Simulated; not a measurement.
# Phonon branches of Cu₂S

Cu₂S, cubic, space group Fm3̄m (No. 225), a = 5.471 Å. The plot shows phonons computed with PBEsol by linear response on a 4 × 4 × 4 mesh of wavevectors, at the computed lattice constants. The density of states beside it is slightly smoothed.

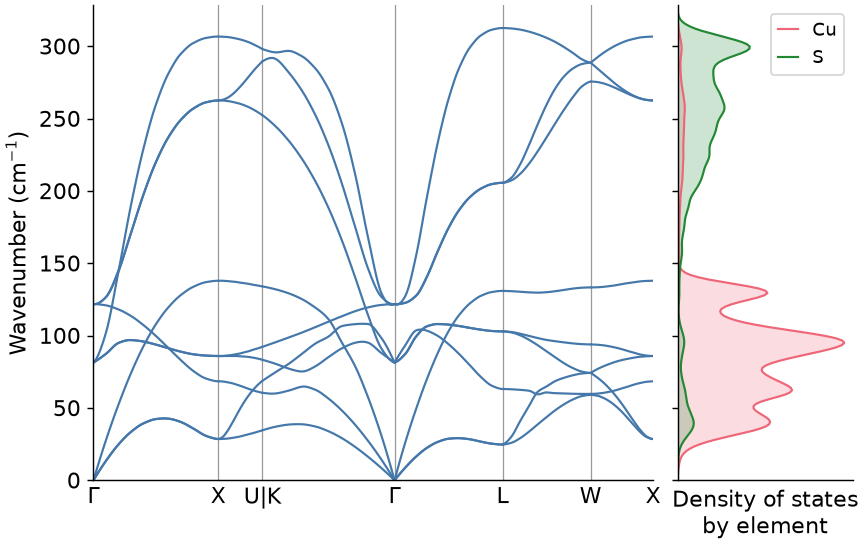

## Questions

1. How many atoms does the primitive cell hold, judging by the number of branches?
2. What is the highest frequency on the path, in cm⁻¹ and in meV?
3. What do the slopes of the acoustic branches at Γ tell?
4. Which of the acoustic branches coincide along a line from Γ?

## Answers

1. Three: there are 9 branches, three for each atom.
2. 313 cm⁻¹, which is 38.8 meV.
3. The slopes of the acoustic branches next to Γ give speeds of sound towards X of 2.2 km/s for the two transverse waves and 4.5 km/s for the longitudinal one.
4. Along Γ–X, for example, the two lowest branches coincide: they are the transverse acoustic pair, which reaches 28.5 cm⁻¹ at X.

In the lowest 30 % of the frequency range Cu has 92 % of the density of states, in the highest quarter S has 91 %.

The structure is taken as given: this run doesn't tell whether it is the form that the compound takes at room conditions.

Cost of the run (DFPT phonons, PBEsol, Cu2S, 3 atoms, k-mesh 16×16×16, cutoff 420 eV, q-mesh 4×4×4): 31 min of wall time on 4 threads of Arm Neoverse V2, shared host.
